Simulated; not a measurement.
Run report: Pt, geometry relaxation (part 1 of 2)

- system: Pt (C2/m, 3 atoms in the cell)
- method: DFT PBE, scalar-relativistic, plane waves, PAW, no spin polarisation

The structure derives from a Materials Project entry. It belongs to a series of runs on one base structure; here: film's bulk on the substrate's plane, third vector and atoms relaxed. Figures and captions count atoms from 1; the log counts them from 0 in places.

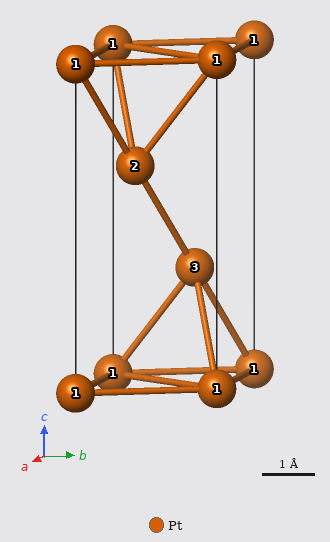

**Figure 1.** The structure as given in the input (ball-and-stick view of the reduced cell, seen slightly off an axis; atoms are numbered from 1 in the order of the input). An atom can appear more than once, as a periodic image.

**Input**
```yaml
crystal:
  lattice:
    - [4.8271899955, 0.0, 0.0]
    - [0.0, 6.476304714, 0.0]
    - [-2.4135949977, 0.0, 1.4615053186]
  atoms:
    - { symbol: Pt, position: [0.0, 0.0, 0.0] }
    - { symbol: Pt, position: [0.3333333333, 0.6666666667, 0.0] }
    - { symbol: Pt, position: [0.6666666667, 0.3333333333, 0.0] }
basis:
  ecutwfc: 420
kpoints:
  mp_grid: { grid: [7, 6, 23] }
hamiltonian:
  xc: pbe
scf:
  occupations: { method: gaussian, width: 0.1 }
output:
  forces: true
  stress: true
  eigenvalues: true
relax:
  adjacent_minimum: "off"
  f_tol: 0.01
  max_steps: 50
  cell: { fix: [a, b, gamma], stress_tol: 0.1 }
```

Run on 8 threads of Intel Xeon @ 2.50GHz (Skylake/Cascade Lake), 192 GiB of memory available, shared host.

Command:
```bash
dft run input.yaml --threads 8 --pin off --max-ram 20480MiB --backend cpu --events-out ev --progress --plain --runs-dir out
```

**The program's output**
```
Warning: crystal.symmetry: narrowed to the stabiliser of the k-point mesh — unitary ops 12 → 6; excluded 6 operations that carry a point of the 7×6×23 mesh (shift [0, 0, 0]) off the mesh (the run samples exactly the mesh kpoints.mp_grid names, as under crystal.symmetry.detect: false, and its converged state has the mesh's symmetry, not the crystal's; ε∞, the Born charges and the force constants of a linear response (`dielectric:` by the response, `phonons.method: dfpt`) are averaged over those of the crystal's operations that the state keeps within a tolerance, where `mesh_tensors`, `unaveraged_element` or `gamma_mean_max_change_ev_ang2` stands beside them; a row that `dielectric.field_direction` solves alone is averaged likewise, with nothing beside; a Γ-centred mesh of equal divisions is mapped onto itself by every operation and keeps the whole group, as does a half-shifted one under kpoints.further_shifts: images)
Engine: dft, x86_64-unknown-linux-gnu
Pseudopotentials: kind: paw
Pseudopotential: Pt, paw, valence charge 18, recommended cutoff 420 eV (normal), Pt.paw
Functional definition: PBE
  parameter kappa = 0.804
  parameter beta = 0.06672455060314922
  exchange = pbe_x(kappa = kappa, mu = beta*pi^2/3)
  correlation = pbe_c(beta = beta)
Crystal: 3 atoms, lattice volume = 45.690 Å³
Basis set: ecut = 420 eV, 897 PW (Γ), exchange–correlation on 72×90×40 points (8 copies of the dense FFT grid, shifted against one another)
Bands: 33, of which v1, the nominal top of the filled ones, is band 27 counted from 1 (26 counted from 0)
Symmetry: 6 space group operations
k-points: 484 of 966
Non-local potential: Pt, projectors of the file, l = 0: 3, l = 1: 2, l = 2: 2, l = 3: 1
PAW form: soft (Blöchl's): semilocal exchange-correlation on the pseudo side does not see the compensation charge
PAW one-centre angular grid: Pt, 590 points (default); XC on 64 Gauss nodes
Initial density: superposition of atomic densities (neutral atoms: chi_scale 0, normalization atom), corrected by the library's trained network
Initial wavefunctions: pseudopotential atomic-orbital guess
Functional: x = pbe(κ = 0.804, μ = 0.2195149727645171), c = pbe(β = 0.06672455060314922)
SCF iter   1: F=—  HF=-37568.935215 eV  |F-HF|=—  |Δ(HF+E_count)|=         —  Δρ=4.04e-3  dr2=1.70e-3  ethr=1.77e-3  ⟨swp⟩=5.2  Hψ=56815  notcnv=0  defer=2
preconditioner: auto → Kerker (q_TF=auto, 2.805 Å⁻¹)  [metal: Δε(μ)=0.002 eV  Ē_g=9.412 eV  σ=0.100 eV  W_gap=0.01  n_scr=22 (ndim 8)  ℏωp=30.1 eV  f_vac=0.000  D(μ)=4.72/eV (n_scr^D=52)]
SCF iter   2: F=—  HF=-37568.938440 eV  |F-HF|=—  |Δ(HF+E_count)|=   3.22e-3  Δρ=2.11e-3  dr2=4.22e-4  ethr=3.14e-6  ⟨swp⟩=3.0  Hψ=36162  notcnv=0  defer=4
SCF iter   3: F=—  HF=-37568.938938 eV  |F-HF|=—  |Δ(HF+E_count)|=   4.98e-4  Δρ=2.45e-4  dr2=6.89e-6  ethr=7.81e-7  ⟨swp⟩=2.3  Hψ=24357  notcnv=0  defer=4
SCF iter   4: F=—  HF=-37568.938917 eV  |F-HF|=—  |Δ(HF+E_count)|=   2.02e-5  Δρ=3.32e-5  dr2=3.05e-7  ethr=1.28e-8  ⟨swp⟩=2.4  Hψ=25758  notcnv=0  defer=4
iter 5 did not close the SCF: its close was put off for the readings that it lacked (scf_convergence_deferred on its scf_iter line)
SCF iter   5: F=-37568.938918 eV  HF=-37568.938918 eV  |F-HF|=4.64e-9  |Δ(HF+E_count)|=   4.74e-8  Δρ=9.99e-6  dr2=3.79e-8  ethr=5.65e-10  ⟨swp⟩=2.3  Hψ=24810  notcnv=0  defer=4
SCF iter   6: F=-37568.938918 eV  HF=-37568.938918 eV  |F-HF|=9.46e-11  |Δ(HF+E_count)|=  9.97e-10  Δρ=3.21e-6  dr2=3.91e-9  ethr=7.02e-11  ⟨swp⟩=4.1  Hψ=52888  notcnv=0
SCF 1 converged in 6 iterations: F = -37568.938918 eV  dr2 = 3.91e-9
  greatest PAW one-centre occupation: 1.000 electrons in one spin orbital (limit 2), on the Pt atom at site 2 (counted from 0), in its partial waves of l = 0
relax step   1: F+E_penalty+E_count = -37568.93891751 eV  Δ(F+E_penalty+E_count) = +0.000e0 eV  max|allowed force component| = 7.061e-28 eV/Å  Δτ_max = 0.0000 Å  P = +9.017 GPa  Ω = 45.690 Å³  fix = [a, b, gamma]  reactions: a +5.657, b +16.690 GPa; gamma +2.152 GPa/rad  (6 SCF iters, dr2 threshold 1.00e-7 eV, accepted)
Crystal: 3 atoms, lattice volume = 47.144 Å³
Basis set: ecut = 420 eV, 909 PW (Γ), exchange–correlation on 72×90×40 points (8 copies of the dense FFT grid, shifted against one another)
Initial density: handed on by an earlier stage of this run
Initial wavefunctions: those handed on with the density
iter 1 solved again at ethr=1.10e-5 eV; its pass at ethr=3.10e-3 eV (dr2=5.96e-3 eV) is discarded
SCF iter   1: F=—  HF=-37568.948067 eV  |F-HF|=—  |Δ(HF+E_count)|=         —  Δρ=5.68e-3  dr2=5.20e-3  ethr=1.10e-5  ⟨swp⟩=2.0  Hψ=79681  notcnv=0
preconditioner: auto → Kerker (q_TF=auto, 2.791 Å⁻¹)  [metal: Δε(μ)=0.004 eV  Ē_g=9.093 eV  σ=0.100 eV  W_gap=0.03  n_scr=22 (ndim 8)  ℏωp=29.6 eV  f_vac=0.000  D(μ)=4.38/eV (n_scr^D=50)]
SCF iter   2: F=—  HF=-37568.947300 eV  |F-HF|=—  |Δ(HF+E_count)|=   7.67e-4  Δρ=3.01e-3  dr2=1.48e-3  ethr=9.62e-6  ⟨swp⟩=1.0  Hψ=15972  notcnv=0
SCF iter   3: F=—  HF=-37568.947077 eV  |F-HF|=—  |Δ(HF+E_count)|=   2.23e-4  Δρ=3.43e-4  dr2=2.98e-5  ethr=2.75e-6  ⟨swp⟩=2.4  Hψ=23753  notcnv=0
SCF iter   4: F=—  HF=-37568.947061 eV  |F-HF|=—  |Δ(HF+E_count)|=   1.61e-5  Δρ=5.80e-5  dr2=9.06e-7  ethr=5.51e-8  ⟨swp⟩=2.4  Hψ=23157  notcnv=0
iter 5 did not close the SCF: its close was put off for the readings that it lacked (scf_convergence_deferred on its scf_iter line)
SCF iter   5: F=-37568.947061 eV  HF=-37568.947061 eV  |F-HF|=2.45e-9  |Δ(HF+E_count)|=   2.52e-7  Δρ=1.62e-5  dr2=1.08e-7  ethr=1.68e-9  ⟨swp⟩=1.7  Hψ=20604  notcnv=0
SCF iter   6: F=-37568.947061 eV  HF=-37568.947061 eV  |F-HF|=1.67e-10  |Δ(HF+E_count)|=   1.47e-8  Δρ=3.73e-6  dr2=4.81e-9  ethr=2.00e-10  ⟨swp⟩=1.7  Hψ=44987  notcnv=0
the search or the solves at the SCF's close seem to have found levels that the self-consistency loop had missed (the run counts 1). By its estimate they hold under 1e-12 electrons; where the run keeps them, the occupations were computed again with them
SCF 2 converged in 6 iterations: F = -37568.947061 eV  dr2 = 4.81e-9
relax step   2: F+E_penalty+E_count = -37568.94706082 eV  Δ(F+E_penalty+E_count) = -8.143e-3 eV  max|allowed force component| = 3.702e-27 eV/Å  Δτ_max = 0.0000 Å  P = +1.457 GPa  Ω = 47.144 Å³  energy of the carried Pulay correction = -6.179e-4 eV  fix = [a, b, gamma]  reactions: a -1.954, b +8.855 GPa; gamma +3.575 GPa/rad  (6 SCF iters, dr2 threshold 3.00e-7 eV, accepted)
Crystal: 3 atoms, lattice volume = 46.635 Å³
iter 1 solved again at ethr=1.47e-6 eV; its pass at ethr=3.10e-3 eV (dr2=7.93e-4 eV) is discarded
SCF iter   1: F=—  HF=-37568.951742 eV  |F-HF|=—  |Δ(HF+E_count)|=         —  Δρ=1.80e-3  dr2=5.44e-4  ethr=1.47e-6  ⟨swp⟩=2.0  Hψ=81557  notcnv=0
preconditioner: auto → Kerker (q_TF=auto, 2.796 Å⁻¹)  [metal: Δε(μ)=0.001 eV  Ē_g=9.212 eV  σ=0.100 eV  W_gap=0.00  n_scr=22 (ndim 8)  ℏωp=29.8 eV  f_vac=0.000  D(μ)=4.45/eV (n_scr^D=50)]
SCF iter   2: F=—  HF=-37568.951668 eV  |F-HF|=—  |Δ(HF+E_count)|=   7.43e-5  Δρ=9.53e-4  dr2=1.56e-4  ethr=1.01e-6  ⟨swp⟩=1.0  Hψ=15972  notcnv=0
SCF iter   3: F=—  HF=-37568.951621 eV  |F-HF|=—  |Δ(HF+E_count)|=   4.69e-5  Δρ=1.13e-4  dr2=3.30e-6  ethr=2.89e-7  ⟨swp⟩=2.5  Hψ=23651  notcnv=0
iter 4 did not close the SCF: its close was put off for the readings that it lacked (scf_convergence_deferred on its scf_iter line)
SCF iter   4: F=-37568.951622 eV  HF=-37568.951622 eV  |F-HF|=1.73e-8  |Δ(HF+E_count)|=   4.15e-7  Δρ=1.92e-5  dr2=1.01e-7  ethr=6.10e-9  ⟨swp⟩=2.6  Hψ=23655  notcnv=0
iter 5 did not close the SCF: its close was put off for the readings that it lacked (scf_convergence_deferred on its scf_iter line)
SCF iter   5: F=-37568.951622 eV  HF=-37568.951622 eV  |F-HF|=5.09e-11  |Δ(HF+E_count)|=   2.41e-8  Δρ=5.02e-6  dr2=1.05e-8  ethr=1.87e-10  ⟨swp⟩=1.2  Hψ=17174  notcnv=0
SCF iter   6: F=-37568.951622 eV  HF=-37568.951622 eV  |F-HF|=3.64e-11  |Δ(HF+E_count)|=   1.27e-9  Δρ=1.16e-6  dr2=4.38e-10  ethr=1.95e-11  ⟨swp⟩=1.0  Hψ=41364  notcnv=0
SCF 3 converged in 6 iterations: F = -37568.951622 eV  dr2 = 4.38e-10
relax step   3: F+E_penalty+E_count = -37568.95162175 eV  Δ(F+E_penalty+E_count) = -4.561e-3 eV  max|allowed force component| = 2.726e-27 eV/Å  Δτ_max = 0.0000 Å  P = +3.912 GPa  Ω = 46.635 Å³  energy of the carried Pulay correction = -4.046e-4 eV  fix = [a, b, gamma]  reactions: a +0.485, b +11.418 GPa; gamma +3.088 GPa/rad  (6 SCF iters, dr2 threshold 3.00e-7 eV, accepted)
Crystal: 3 atoms, lattice volume = 46.599 Å³
iter 1 solved again at ethr=1.50e-8 eV; its pass at ethr=3.10e-3 eV (dr2=8.09e-6 eV) is discarded
SCF iter   1: F=—  HF=-37568.951679 eV  |F-HF|=—  |Δ(HF+E_count)|=         —  Δρ=1.42e-4  dr2=3.14e-6  ethr=1.50e-8  ⟨swp⟩=2.9  Hψ=68713  notcnv=0
preconditioner: auto → Kerker (q_TF=auto, 2.796 Å⁻¹)  [metal: Δε(μ)=0.002 eV  Ē_g=9.222 eV  σ=0.100 eV  W_gap=0.01  n_scr=22 (ndim 8)  ℏωp=29.8 eV  f_vac=0.000  D(μ)=4.45/eV (n_scr^D=50)]
SCF iter   2: F=—  HF=-37568.951657 eV  |F-HF|=—  |Δ(HF+E_count)|=   2.24e-5  Δρ=7.38e-5  dr2=8.59e-7  ethr=5.81e-9  ⟨swp⟩=1.0  Hψ=15974  notcnv=0
iter 3 did not close the SCF: its close was put off for the readings that it lacked (scf_convergence_deferred on its scf_iter line)
SCF iter   3: F=-37568.951656 eV  HF=-37568.951656 eV  |F-HF|=4.01e-9  |Δ(HF+E_count)|=   1.38e-7  Δρ=8.70e-6  dr2=2.36e-8  ethr=1.59e-9  ⟨swp⟩=2.2  Hψ=23533  notcnv=0
iter 4 did not close the SCF: its close was put off for the readings that it lacked (scf_convergence_deferred on its scf_iter line)
SCF iter   4: F=-37568.951656 eV  HF=-37568.951656 eV  |F-HF|=1.60e-10  |Δ(HF+E_count)|=  3.71e-10  Δρ=1.85e-6  dr2=9.34e-10  ethr=4.37e-11  ⟨swp⟩=2.0  Hψ=22024  notcnv=0
iter 5 did not close the SCF: its close was put off for the readings that it lacked (scf_convergence_deferred on its scf_iter line)
SCF iter   5: F=-37568.951656 eV  HF=-37568.951656 eV  |F-HF|=7.28e-12  |Δ(HF+E_count)|=  1.96e-10  Δρ=5.22e-7  dr2=9.22e-11  ethr=1.73e-12  ⟨swp⟩=1.6  Hψ=20782  notcnv=0
SCF iter   6: F=-37568.951656 eV  HF=-37568.951656 eV  |F-HF|=1.46e-11  |Δ(HF+E_count)|=  2.91e-11  Δρ=1.07e-7  dr2=4.27e-12  ethr=1.00e-12  ⟨swp⟩=1.0  Hψ=33880  notcnv=0
SCF 4 converged in 6 iterations: F = -37568.951656 eV  dr2 = 4.27e-12
relax step   4: F+E_penalty+E_count = -37568.95165641 eV  Δ(F+E_penalty+E_count) = -3.466e-5 eV  max|allowed force component| = 1.473e-28 eV/Å  Δτ_max = 0.0000 Å  P = +4.093 GPa  Ω = 46.599 Å³  energy of the carried Pulay correction = -3.895e-4 eV  fix = [a, b, gamma]  reactions: a +0.666, b +11.605 GPa; gamma +3.054 GPa/rad  (6 SCF iters, dr2 threshold 7.28e-8 eV, accepted)
Initial wavefunctions: pseudopotential atomic-orbital guess (no wavefunctions were taken with the density)
iter 1 solved again at ethr=1.29e-8 eV; its pass at ethr=3.10e-3 eV (dr2=6.95e-6 eV) is discarded
SCF iter   1: F=—  HF=-37568.952034 eV  |F-HF|=—  |Δ(HF+E_count)|=         —  Δρ=8.89e-5  dr2=3.07e-7  ethr=1.29e-8  ⟨swp⟩=4.1  Hψ=106225  notcnv=0
SCF iter   2: F=—  HF=-37568.952014 eV  |F-HF|=—  |Δ(HF+E_count)|=   2.01e-5  Δρ=4.54e-5  dr2=7.52e-8  ethr=5.69e-10  ⟨swp⟩=1.1  Hψ=16912  notcnv=0
SCF iter   3: F=—  HF=-37568.952015 eV  |F-HF|=—  |Δ(HF+E_count)|=   1.45e-6  Δρ=2.46e-6  dr2=5.78e-10  ethr=1.39e-10  ⟨swp⟩=3.0  Hψ=29098  notcnv=0
iter 4 did not close the SCF: its close was put off for the readings that it lacked (scf_convergence_deferred on its scf_iter line)
SCF iter   4: F=-37568.952015 eV  HF=-37568.952015 eV  |F-HF|=2.18e-11  |Δ(HF+E_count)|=   2.36e-9  Δρ=2.53e-7  dr2=9.27e-12  ethr=1.07e-12  ⟨swp⟩=2.7  Hψ=28809  notcnv=0
iter 5 did not close the SCF: its close was put off for the readings that it lacked (scf_convergence_deferred on its scf_iter line)
SCF iter   5: F=-37568.952015 eV  HF=-37568.952015 eV  |F-HF|=1.46e-11  |Δ(HF+E_count)|=  2.18e-11  Δρ=4.30e-8  dr2=6.65e-13  ethr=1.00e-12  ⟨swp⟩=1.0  Hψ=15972  notcnv=0
iter 6 did not close the SCF: its close was put off for the readings that it lacked (scf_convergence_deferred on its scf_iter line)
SCF iter   6: F=-37568.952015 eV  HF=-37568.952015 eV  |F-HF|=7.28e-12  |Δ(HF+E_count)|=  7.28e-12  Δρ=1.02e-8  dr2=3.12e-14  ethr=1.00e-12  ⟨swp⟩=1.0  Hψ=15972  notcnv=0
iter 7 did not close the SCF: its close was put off for the readings that it lacked (scf_convergence_deferred on its scf_iter line)
SCF iter   7: F=-37568.952015 eV  HF=-37568.952015 eV  |F-HF|=7.28e-12  |Δ(HF+E_count)|=  7.28e-12  Δρ=1.90e-9  dr2=1.04e-15  ethr=1.00e-12  ⟨swp⟩=1.0  Hψ=15972  notcnv=0
SCF iter   8: F=-37568.952015 eV  HF=-37568.952015 eV  |F-HF|=7.28e-12  |Δ(HF+E_count)|=  7.28e-12  Δρ=4.38e-10  dr2=5.76e-17  ethr=1.00e-12  ⟨swp⟩=1.0  Hψ=33880  notcnv=0
SCF 5 converged in 8 iterations: F = -37568.952015 eV  dr2 = 5.76e-17
relax step   5: F+E_penalty+E_count = -37568.95201521 eV  Δ(F+E_penalty+E_count) = -3.588e-4 eV  max|allowed force component| = 5.540e-29 eV/Å  Δτ_max = 0.0000 Å  P = +4.085 GPa  Ω = 46.599 Å³  fix = [a, b, gamma]  reactions: a +0.660, b +11.597 GPa; gamma +3.054 GPa/rad  stress off target by 2.05e-2 GPa on what of the cell is left free  SCF on the basis re-selected at this cell (its energy is not comparable with the rows above)  (8 SCF iters)
```

Cost: the PBE cell relaxation behind this (3 atoms in its input) took 36 s on 8 threads of Intel Xeon Platinum 8259CL (Skylake/Cascade Lake). The machine was shared, so the time is rough. The program was a development build.
